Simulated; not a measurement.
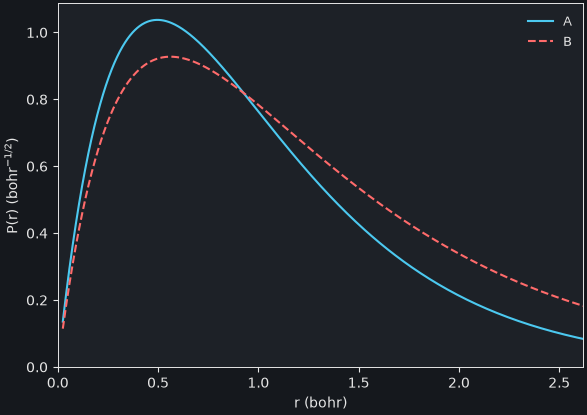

Two charge states of helium were computed: He in 1s2; He⁺ in 1s1 (high spin). Method: scalar-relativistic Kohn-Sham, r2SCAN, spin-polarised, spherical densities, finite nucleus; computed with the in-house radial solver.

The plot shows P(r) = r R(r) of the 1s up orbital in both runs (large components where relativistic).

**Assign A and B.**

A is He⁺ in 1s1 (high spin) (⟨r⟩ = 0.754 bohr, eigenvalue −43.2 eV); B is He in 1s2 (⟨r⟩ = 0.936 bohr, eigenvalue −16.5 eV). Fewer electrons screen less, so the orbital shrinks.

Timing: of two timed runs behind this, the shorter needed 0.05 s of wall time and the longer 0.1 s, on one thread (processor not recorded).
